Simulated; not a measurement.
# Run report: HO (charge −1), single-point calculation

HO, charge −1, computed with RKS B3LYP-D4/def2-TZVPPD.

The input adds 3 ghost centres (basis functions without nuclei or electrons, not drawn) at the places of a partner molecule, so the energy is that in the basis of the pair. The geometry: rigid move from PBE0-D4/def2-TZVPD.

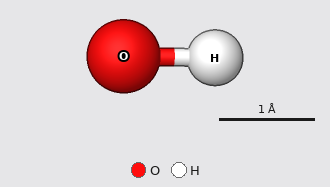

Figure 1. The structure (ball-and-stick view, seen on its broad side). Bond lengths as drawn: H–O 0.97 Å.

Input:
```yaml
crystal:
  periodic: [false, false, false]
  atoms:
    - {symbol: O, position_ang: [0.036515, -0.431011, -0.990799]}
    - {symbol: H, position_ang: [-0.112098, 0.426046, -1.420112]}
basis:
  gaussian:
    orbitals: "def2-TZVPPD.json"
    ghost_atoms:
      - {symbol: S, position_ang: [-0.207207, 1.520789, 1.022414]}
      - {symbol: C, position_ang: [0.040387, -0.119828, 0.678781]}
      - {symbol: S, position_ang: [0.274471, -1.393890, 1.732448]}
total_charge: -1
hamiltonian: {xc: {name: B3LYP}, dispersion: d4}
```

Machine: 2 threads of Arm Neoverse V1, 23 GiB of memory available, shared host.

Command:
```bash
dft run in.yaml --threads 2 --pin off --events-out ev --progress --plain --max-ram 5222MiB
```

What the program printed:
```
Functional definition: B3LYP
  name "B3LYP"
  cite "Stephens, Devlin, Chabalowski & Frisch, J. Phys. Chem. 98, 11623 (1994) doi:10.1021/j100096a001"
  cite "Becke, Phys. Rev. A 38, 3098 (1988) doi:10.1103/PhysRevA.38.3098"
  cite "Lee, Yang & Parr, Phys. Rev. B 37, 785 (1988) doi:10.1103/PhysRevB.37.785"
  cite "Vosko, Wilk & Nusair, Can. J. Phys. 58, 1200 (1980) doi:10.1139/p80-159"
  parameter a0 = 0.2
  parameter ax = 0.72
  parameter ac = 0.81
  exchange = (1 - a0 - ax)*slater_x + ax*b88_x + a0*exact_x
  correlation = (1 - ac)*vwn_rpa_c + ac*lyp_c
1029 factors; their error is unknown
mean field evaluation 1: about -1954.9140 eV, gradient 1.3e2 eV
mean field evaluation 2: about -1966.1897 eV, gradient 2.6e2 eV
mean field evaluation 4: about -2055.9686 eV, gradient 6.3e1 eV
mean field evaluation 8: about -2063.7044 eV, gradient 2.1e-1 eV
mean field evaluation 16: about -2063.7111 eV, gradient 6.8e-5 eV
mean field -2063.71114222 eV, -75.8399856429 hartree, gradient 6.8e-5 eV, S^2 0.000000; 0 other end points of the search recorded, 0 dependent functions left out
reference -2063.71140969 eV, -75.8399954724 hartree; 5, 5 occupied and 191, 191 virtual orbitals, 1029 factors
Total energy: -2063.71878053 eV, -75.8402663458 hartree
```

Summary:

| quantity | value |
| --- | --- |
| outcome | converged |
| total energy | −2063.7188 eV |
| mean-field energy | −2063.7114 eV |
| dispersion energy | −0.0074 eV |
| SCF solution under orbital rotations | stable |
| wall time | 2 s (CPU time 3.9 s) |
| peak memory | 0.39 GiB |
